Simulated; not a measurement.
# LaNi2Ge2 (I4/mmm): from the cell to its phonons, part 2 of 2

How does LaNi2Ge2 (I4/mmm) vibrate, and is this structure a minimum?

DFT PBEsol, scalar-relativistic, plane waves, PAW.

So far. Step 3 (Relaxing to small forces for the phonons): The largest force component left is 0.17 meV/Å and the pressure is 0.004 GPa, within the tolerances set. The cell now holds 16.89 Å³/atom. The relaxed cell has a = 4.150, c = 9.805 Å (conventional setting).

## 4. Linear response at the zone centre

The zone centre comes first: it holds the modes that light can see, as far as symmetry allows. No field response is asked, since the mesh shows no gap.

input.yaml reads:

```yaml
crystal:
  lattice:
    - [-2.0750596038, 2.0750596038, 4.9025158385]
    - [2.0750596038, -2.0750596038, 4.9025158385]
    - [2.0750596038, 2.0750596038, -4.9025158385]
  atoms:
    - { symbol: La, position: [0.0, 0.0, 0.0] }
    - { symbol: Ni, position: [0.25, 0.75, 0.5] }
    - { symbol: Ni, position: [0.75, 0.25, 0.5] }
    - { symbol: Ge, position: [0.6348341582, 0.6348341582, 0.0] }
    - { symbol: Ge, position: [0.3651658418, 0.3651658418, 0.0] }
kpoints:
  mp_grid: { grid: [12, 12, 12] }
hamiltonian:
  xc: pbesol
scf:
  occupations: { method: methfessel_paxton, width: 0.15 }
output:
  eigenvalues: true
phonons:
  method: dfpt
```

The run is started by

```
$ dft run input.yaml --threads 16 --pin off --max-ram 61440MiB --backend cuda --events-out ev --progress --plain --runs-dir out
```

Numbers of over 12 decimals in the logs are rounded to 6 here.

Output:

```text
zone centre: on kpoints.mp_grid the ground state, and the responses unless they are solved on pairs of k-points, stand on 280 of the mesh's 1728 k-points, reduced under 4 symmetry operations, with k and −k counted as one. Each operation leaves every solved displacement unchanged or reverses it
[...]
GPU FFT provider: cuFFT
GPU libraries: cuBLAS 13.8.1, cuFFT 12.4.0, cuSOLVER 12.3.2
[...]
Crystal: 5 atoms, lattice volume = 84.438 Å³
Basis set: ecut = 420 eV, 1661 PW (Γ), exchange–correlation on 80×80×80 points (8 copies of the dense FFT grid, shifted against one another)
Bands: 45, of which v1, the nominal top of the filled ones, is band 38 counted from 1 (37 counted from 0)
Symmetry: 16 space group operations
k-points: 280 of 1728 (irreducible under 4 space group operations, time reversal used)
[...]
GPU buffer pool allocated for 64000 grid points (all kernels)
[...]
SCF iter   1: F=—  HF=-26281.869505 eV  |F-HF|=—  |Δ(HF+E_count)|=         —  Δρ=1.41e-2  dr2=1.04e-1  ethr=1.77e-3  ⟨swp⟩=4.8  Hψ=46762  notcnv=0
[...]
SCF iter  12: F=-26281.856870 eV  HF=-26281.856870 eV  |F-HF|=7.28e-12  |Δ(HF+E_count)|=  7.28e-12  S|Δr|=    0.00e0  Δρ=5.52e-8  dr2=2.03e-12  ethr=1.00e-12  ⟨swp⟩=5.9  Hψ=56402  notcnv=0
SCF 1 converged in 12 iterations: F = -26281.856870 eV  dr2 = 2.03e-12
[...]
NSCF: frozen V_eff on 163 k-points, pencils in batches of 32, up to order 180
[...]
NSCF: frozen V_eff on 163 k-points
[...]
DFPT response loops at q = (0, 0, 0) (fractional): preconditioner auto → Kerker (q_TF=auto, 2.675 Å⁻¹) (partly filled bands, converged f_vac=0.000); β = 1.00, the filter's whole step (`scf.mixing.beta` (0.50) is not read by the response loops under this deck's `scf.mixing.preconditioner`; to damp them name `kerker` or `kerker_dos`, under which they read `scf.mixing.beta`, and type it under 1.00, their step now; both keys bind the ground state too); Anderson in place of MSR1; while a model of the screening serves, it and β = 1 on shorter waves in the place of filter and β
SCF converged after 12 iterations
[...]
Free energy (F): -26281.856870 eV
[...]
Internal energy: -26281.855024 eV  (E = F + TS)
E sigma→0 (E₀):  -26281.856408 eV
Entropy (-TS):   -0.001846 eV (-0.369 meV/atom)
Fermi energy:    14.237571 eV
[...]
--- Band table (eV; the first three rows and the last of 280) ---
  k-point 0: bands = [... 34 lower, 12.9767, 13.0195, 13.4783, 13.8031, 15.6937, 15.6937, 16.1994, 16.8986, ... 3 higher]
  k-point 1: bands = [... 34 lower, 12.9524, 13.0067, 13.6048, 13.7989, 15.1880, 15.8741, 16.4141, 16.8989, ... 3 higher]
  k-point 2: bands = [... 34 lower, 12.9372, 13.2083, 13.7132, 13.8270, 14.5355, 16.2616, 16.7460, 16.8923, ... 3 higher]
  k-point 279: bands = [... 34 lower, 13.4822, 13.4822, 14.6387, 15.3306, 16.3025, 16.4528, 16.6818, 16.6818, ... 3 higher]
--- Phonons (Γ-DFPT): 6 representative perturbations + reference (Σ response iterations 34) ---
  ASR residual: 4.638e-5 → 0.000e0 eV/Å²; symmetrization residual: 1.242e-9 eV/Å²
  ASR residual per site (eV/Å²): 1.49e-5 4.64e-5 4.64e-5 6.15e-6 6.15e-6
  Γ frequencies (cm⁻¹): 0.00 0.00 0.00 15.87 15.87 131.49 131.49 131.63 163.22 198.76 217.83 242.63 242.63 244.14 244.14
  non-analytic LO–TO correction: not included (Born effective charges unavailable; polar crystals: no LO–TO splitting at Γ)
```

It took 8.9 s on 1 × NVIDIA GB200 with 16 threads of Arm Neoverse V2, shared host; peak memory 5 GiB.

Reading the cycles: dr2 is the Hartree energy of the density residual (eV), the measure of convergence; HF is the Harris–Foulkes estimate of the energy, which meets the free energy F at convergence.

Numbers from this step:

* sum-rule residual before enforcement: 4.64e-5 eV/Å²
* point group: 4/mmm
* highest optical mode at the zone centre (no LO-TO term): 244.1 cm⁻¹
* lowest optical zone-centre mode: 15.87 cm⁻¹

Patterns of degenerate modes are one choice out of their space. The modes at Γ (shares of kinetic energy by element, %):

| mode | frequency (cm⁻¹) | symmetry | La % | Ni % | Ge % |
| --- | --- | --- | --- | --- | --- |
| 1 | 0.0 | acoustic | 35 | 29 | 36 |
| 2 | 0.0 | acoustic | 35 | 29 | 36 |
| 3 | 0.0 | acoustic | 35 | 29 | 36 |
| 4 | 15.9 | Eg | 0 | 63 | 37 |
| 5 | 15.9 | Eg | 0 | 63 | 37 |
| 6 | 131.5 | Eu | 65 | 22 | 13 |
| 7 | 131.5 | Eu | 65 | 22 | 13 |
| 8 | 131.6 | A2u | 65 | 12 | 23 |
| 9 | 163.2 | B1g | 0 | 100 | 0 |
| 10 | 198.8 | A1g | 0 | 0 | 100 |
| 11 | 217.8 | A2u | 0 | 59 | 41 |
| 12 | 242.6 | Eg | 0 | 37 | 63 |
| 13 | 242.6 | Eg | 0 | 37 | 63 |
| 14 | 244.1 | Eu | 1 | 48 | 51 |
| 15 | 244.1 | Eu | 1 | 48 | 51 |

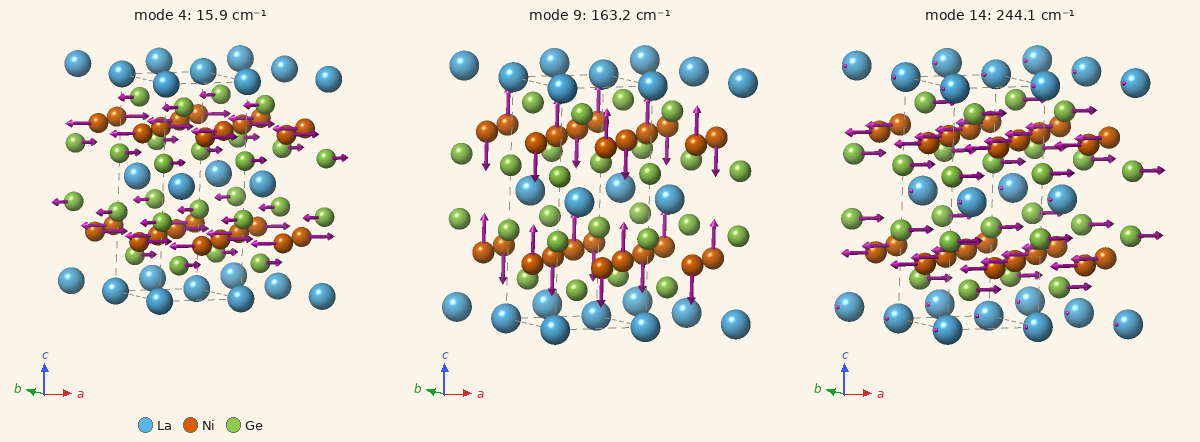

Displacement patterns of modes 4, 9 and 14 at Γ; arrows are exaggerated. 2×2×1 conventional cells are drawn. Some periodic images of atoms are drawn too.

Before it was imposed, the acoustic sum rule was missed by 4.6e-5 eV/Å². Small misses are needed for a sound result but don't prove that mesh and cutoff are converged. The lowest optical mode is real, 15.9 cm⁻¹.

## 5. Response at finite wavevector

Stability and thermal properties need the whole zone. Linear response on a 4×4×4 q mesh gives force constants as far as a supercell of that size would.

input.yaml: that of step 4 with these lines changed.

```diff
@@ -21 +21,8 @@
   method: dfpt
+  qmesh: [4, 4, 4]
+  temperatures: { t_max: 1000, t_step: 50 }
+  qpath:
+    path:
+      - [[0.0, 0.0, 0.0], [0.0, 0.0, 0.5], [-0.08957631, 0.08957631, 0.5], [-0.29478815, 0.29478815, 0.29478815], [0.0, 0.0, 0.0], [0.5, 0.5, -0.5], [0.29478815, 0.70521185, -0.29478815], [0.0, 0.5, 0.0], [0.25, 0.25, 0.25], [0.5, 0.5, -0.08957631], [0.5, 0.5, -0.5]]
+      - [[0.0, 0.0, 0.5], [0.25, 0.25, 0.25]]
+    npoints: 10
```

Output:

```text
[...]
GPU FFT provider: cuFFT
GPU libraries: cuBLAS 13.8.1, cuFFT 12.4.0, cuSOLVER 12.3.2
[...]
Crystal: 5 atoms, lattice volume = 84.438 Å³
Basis set: ecut = 420 eV, 1661 PW (Γ), exchange–correlation on 80×80×80 points (8 copies of the dense FFT grid, shifted against one another)
Bands: 45, of which v1, the nominal top of the filled ones, is band 38 counted from 1 (37 counted from 0)
Symmetry: 16 space group operations
k-points: 163 of 1728
[...]
GPU buffer pool allocated for 64000 grid points (all kernels)
[...]
SCF iter   1: F=—  HF=-26281.869636 eV  |F-HF|=—  |Δ(HF+E_count)|=         —  Δρ=1.40e-2  dr2=1.03e-1  ethr=1.77e-3  ⟨swp⟩=4.9  Hψ=26141  notcnv=0
[...]
SCF iter  11: F=-26281.856870 eV  HF=-26281.856870 eV  |F-HF|=0.00e0  |Δ(HF+E_count)|=  2.55e-11  S|Δr|=    0.00e0  Δρ=7.19e-8  dr2=4.34e-12  ethr=1.00e-12  ⟨swp⟩=10.6  Hψ=39778  notcnv=0
SCF 1 converged in 11 iterations: F = -26281.856870 eV  dr2 = 4.34e-12
[...]
phonons: the bands overlap, so this run is a metal and interpolates without the dipole-dipole term. If the crystal is really an insulator or semiconductor, its LO-TO splitting is missing
[...]
SCF converged after 11 iterations
[...]
Free energy (F): -26281.856870 eV
[...]
Internal energy: -26281.855024 eV  (E = F + TS)
E sigma→0 (E₀):  -26281.856408 eV
Entropy (-TS):   -0.001846 eV (-0.369 meV/atom)
Fermi energy:    14.237572 eV
[...]
--- Band table (eV; the first three rows and the last of 163) ---
  k-point 0: bands = [... 34 lower, 12.9767, 13.0195, 13.4783, 13.8031, 15.6937, 15.6937, 16.1994, 16.8986, ... 3 higher]
  k-point 1: bands = [... 34 lower, 12.9524, 13.0067, 13.6048, 13.7989, 15.1880, 15.8741, 16.4141, 16.8989, ... 3 higher]
  k-point 2: bands = [... 34 lower, 12.9372, 13.2083, 13.7132, 13.8270, 14.5355, 16.2616, 16.7460, 16.8923, ... 3 higher]
  k-point 162: bands = [... 34 lower, 13.4822, 13.4822, 14.6387, 15.3306, 16.3025, 16.4528, 16.6818, 16.6818, ... 3 higher]
[...]
ASR residual: 5.639e-5 → 0.000e0 eV/Å²; symmetrization residual: 6.441e-10 eV/Å²
  ASR residual per site (eV/Å²): 2.74e-5 5.64e-5 5.64e-5 1.16e-5 1.16e-5
[...]
--- Phonons (arbitrary-q DFPT): 13 irreducible q on the 4×4×4 mesh ---
  q = [0.0000, 0.0000, 0.0000] (star 1, of the zone-centre solve; hermiticity 1.38e-10, symmetrization 1.99e-13): -0.00 -0.00 0.00 15.87 15.87 131.49 131.49 131.63 163.22 198.76 217.83 242.63 242.63 244.14 244.14
  q = [0.0000, 0.0000, 0.2500] (star 4, 6 solved perturbations in 3912 linear systems a pass and spin channel, the states on 510 of 1728 k-point pairs; hermiticity 2.55e-10, symmetrization 9.04e-13): 61.25 72.19 87.30 91.00 99.06 113.30 122.55 124.50 173.22 189.82 213.50 234.17 234.58 237.81 241.71
[...]
sum rule: each row above includes the acoustic sum rule's correction from the zone centre's row sums; it moved no ω² by more than (0.51 cm⁻¹)²
  mesh force constants: q→R imaginary residual 1.39e-18; ASR residual 5.639e-5 → 0.000e0 eV/Å²; symmetrization residual 7.105e-15 eV/Å²
  interpolated dispersion: 112 rows × 15 modes
  density of states and harmonic sums: on the 16×16×24 q-mesh, interpolated from the force constants of a 4×4×4 supercell (no non-analytic term)
  largest difference from the sums on the solved wave vectors: F 1.85e-2 eV, S 2.51e-5 and C_V 6.58e-6 eV/K
  zero-point energy: 0.141227 eV/cell   skipped modes (ω ≤ 0): 52, of them read as no rigid motion or as one in doubt: 49 (3.255e-2 modes/cell left out, lowest -19.94 cm⁻¹)   left out of the sums: 2.20e-3 of the cell's modes: C_V's classical limit lies that fraction below 3 k_B per atom; for a crystal, a wire or a layer, F and S can be off by more, and a phonons.interpolated_qmesh denser along its periods is the remedy for the sampling
```

Wall time 41 s (1 × NVIDIA GB200 with 16 threads); peak memory 5.9 GiB; 1.7 min of CPU time.

Numbers from this step:

- sum-rule residual before enforcement: 5.64e-5 eV/Å²
- lowest frequency on the path: -19.74 cm⁻¹
- highest frequency on the path or at a solved wavevector: 246.2 cm⁻¹
- lowest mode on the q mesh (acoustic modes at Γ apart): -12.14 cm⁻¹

Frequencies (cm⁻¹) solved at each irreducible wavevector; negative means imaginary. Frequencies by wavevector, by row:

| q in reciprocal lattice units | star | mode 1 | mode 2 | mode 3 | mode 4 | mode 13 | mode 14 | mode 15 |
| --- | --- | --- | --- | --- | --- | --- | --- | --- |
| 0 0 0 | 1 | 0 | 0 | 0 | 15.9 | 242.6 | 244.1 | 244.1 |
| 0 0 0.25 | 4 | 61.2 | 72.2 | 87.3 | 91 | 234.6 | 237.8 | 241.7 |
| 0 0 -0.5 | 2 | 71.8 | 99.5 | 104.3 | 107.8 | 226.3 | 227 | 231.3 |
| 0 0.25 0 | 8 | 24.1 | 45.6 | 49.7 | 80 | 239 | 241.9 | 243.5 |
| 0 0.25 0.25 | 16 | 66.3 | 79.7 | 98.6 | 102.2 | 219.4 | 236.1 | 238.2 |
| 0 -0.5 0 | 4 | 21.4 | 27.2 | 83.6 | 93.4 | 223.9 | 240.4 | 241.4 |
| 0 -0.5 0.25 | 8 | 55.2 | 75.6 | 83.7 | 95 | 232.7 | 238.3 | 241.5 |
| 0.25 0.25 0.25 | 2 | 78.3 | 99.2 | 103 | 103 | 228.9 | 229.1 | 229.1 |
| 0.25 0.25 -0.25 | 2 | -12.1 | -12.1 | 62.8 | 62.8 | 243.1 | 246.1 | 246.1 |
| 0.25 -0.5 -0.5 | 8 | 23.5 | 64.9 | 74.1 | 75.6 | 239.8 | 242.9 | 244.1 |
| 0.25 -0.25 0.25 | 4 | 17.2 | 30.9 | 86.2 | 94.9 | 222.3 | 239.4 | 241.3 |
| 0.25 -0.25 -0.5 | 4 | 50.9 | 75.6 | 78.6 | 99.5 | 234.6 | 236.2 | 241.9 |
| -0.5 -0.5 -0.5 | 1 | 17.2 | 17.2 | 90.9 | 90.9 | 243.4 | 246.1 | 246.1 |

Interpolated from a 4×4×4 q mesh. The phonon branches at the labelled points (cm⁻¹):

| point | branch 1 | branch 2 | branch 3 | branch 4 | branch 12 | branch 13 | branch 14 | branch 15 |
| --- | --- | --- | --- | --- | --- | --- | --- | --- |
| Γ | 0 | 0 | 0 | 16 | 243 | 243 | 244 | 244 |
| X | 72 | 100 | 104 | 108 | 225 | 226 | 227 | 231 |
| Y | 66 | 96 | 103 | 106 | 219 | 226 | 228 | 236 |
| S | -10 | 52 | 83 | 92 | 218 | 228 | 240 | 242 |
| Γ | 0 | 0 | 0 | 16 | 243 | 243 | 244 | 244 |
| Z | 17 | 17 | 91 | 91 | 243 | 243 | 246 | 246 |
| S1 | -10 | 52 | 83 | 92 | 218 | 228 | 240 | 242 |
| N | 21 | 27 | 84 | 93 | 219 | 224 | 240 | 241 |
| P | 78 | 99 | 103 | 103 | 228 | 229 | 229 | 229 |
| Y1 | 66 | 96 | 103 | 106 | 219 | 226 | 228 | 236 |
| Z | 17 | 17 | 91 | 91 | 243 | 243 | 246 | 246 |
| jump to X | 72 | 100 | 104 | 108 | 225 | 226 | 227 | 231 |
| P | 78 | 99 | 103 | 103 | 228 | 229 | 229 | 229 |

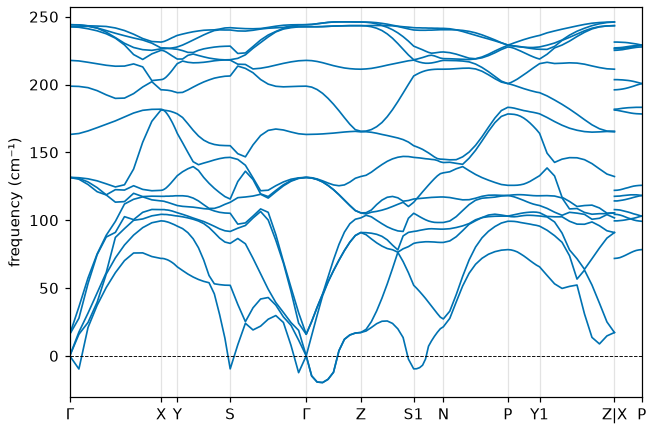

Phonon branches along the path.

The phonon density of states has structure finer than the step of the table below, so its rows give means over 20 cm⁻¹, whole bins alone (the curve runs from -22.5 to 248 cm⁻¹). Peaks (cm⁻¹: height): 102.5: 0.141, 117.5: 0.146, 167.5: 0.0645, 217.5: 0.141, 242.5: 0.263.

Tetrahedra on a 16×16×24 mesh, mean over bins of 5 cm-1. Interpolated from a 4×4×4 q mesh. The phonon density of states by wavenumber; means over each step:

| wavenumber (cm⁻¹) | phonon density of states (1/cm⁻¹/cell) |
| --- | --- |
| 0 | 0.00236 |
| 20 | 0.0152 |
| 40 | 0.0273 |
| 60 | 0.0487 |
| 80 | 0.0498 |
| 100 | 0.103 |
| 120 | 0.102 |
| 140 | 0.0477 |
| 160 | 0.0407 |
| 180 | 0.0244 |
| 200 | 0.0414 |
| 220 | 0.105 |

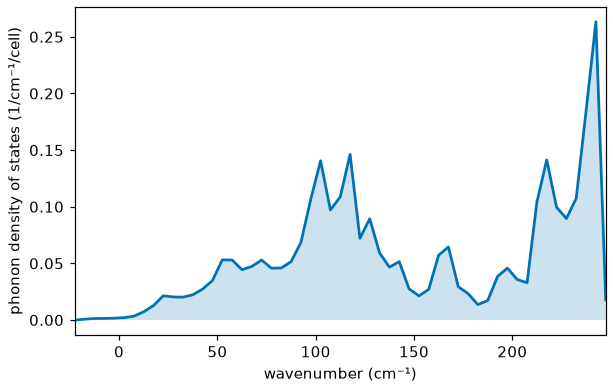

Phonon density of states against wavenumber.

The partial phonon density of states has structure finer than the step of the table below, so its rows give means over 20 cm⁻¹, whole bins alone (the curve runs from -29.3 to 264 cm⁻¹). Peaks (cm⁻¹: height): Ge 116.2: 0.0302, 215.7: 0.0886, 241.5: 0.153; La 103.3: 0.0768, 116.2: 0.0699; Ni 116.2: 0.0410, 166.0: 0.0624, 215.7: 0.0757, 241.5: 0.115.

Phonopy on the run's constants, 15x15x19 mesh, Gaussian sigma 2.1 cm-1. Interpolated from a 4×4×4 q mesh. The partial phonon density of states by wavenumber; means over each step; values in 1/cm⁻¹/cell:

| wavenumber (cm⁻¹) | Ge | La | Ni |
| --- | --- | --- | --- |
| 0 | 7.6e-4 | 1.8e-4 | 0.00102 |
| 20 | 0.00603 | 9.0e-4 | 0.00859 |
| 40 | 0.0104 | 0.00284 | 0.0131 |
| 60 | 0.0206 | 0.00707 | 0.0216 |
| 80 | 0.0195 | 0.0102 | 0.0193 |
| 100 | 0.0246 | 0.0553 | 0.0242 |
| 120 | 0.0217 | 0.0511 | 0.0293 |
| 140 | 0.0109 | 0.0171 | 0.0195 |
| 160 | 0.00795 | 7.3e-4 | 0.0327 |
| 180 | 0.00962 | 6.0e-4 | 0.0126 |
| 200 | 0.0281 | 0.00129 | 0.00892 |
| 220 | 0.0590 | 0.00120 | 0.0480 |
| 240 | 0.0802 | 0.00143 | 0.0606 |

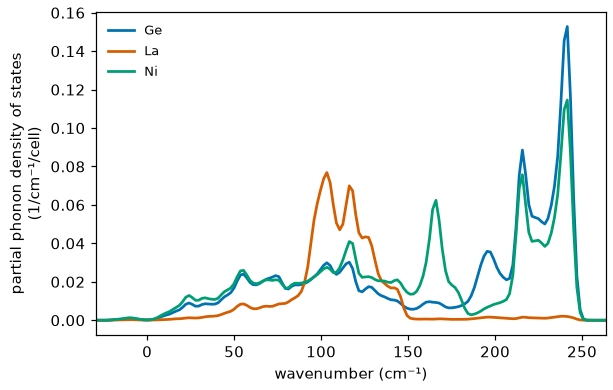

Partial phonon density of states against wavenumber.

Symmetry leaves 13 wavevectors to solve. The lowest mode among them, the acoustic zeros apart, lies at q = (0.25, 0.25, -0.25) and is imaginary, 12.1i cm⁻¹, so the energy falls along it. Between them the interpolated path dips to 20i cm⁻¹.

## 6. Outcome

```
space group after relaxation (within 0.01 Å)            : I4/mmm
volume per atom                                         : 16.9 Å³
electronic character                                    : no gap on this mesh
highest optical mode at the zone centre (no LO-TO term) : 244 cm⁻¹
lowest optical zone-centre mode                         : 15.9 cm⁻¹
lowest mode on the q mesh (acoustic modes at Γ apart)   : -12.1 cm⁻¹
highest frequency on the path or at a solved wavevector : 246 cm⁻¹
imaginary modes on the 4×4×4 q mesh                     : yes
```

What this shows: Modes are clearly imaginary (beyond 10i cm⁻¹) at 1 of the 13 irreducible wavevectors, most at q = (0.25, 0.25, -0.25) (12.1i cm⁻¹), so this structure is not a minimum of the energy. The optical modes at Γ span 16 to 244 cm⁻¹. With no gap, or one that is small against the smearing, the frequencies hang on the k mesh and the smearing, most of all near Kohn anomalies. The phonon runs are without spin polarisation, although the cell has an odd electron count. Spin-orbit coupling is left out, which can matter for the heavy elements here. These are harmonic frequencies at zero temperature: anharmonic shifts, linewidths and thermal expansion are left out.

[Logs are printed without paths, hosts, clocks, repeated set-up lines and the standing remarks that a program may print on its own settings, such as how far it seeks lower states.]

[Hosts, paths, dates, database ids (printed as entryN), source tags and the programs' standing remarks are cut or masked in the printed files.]
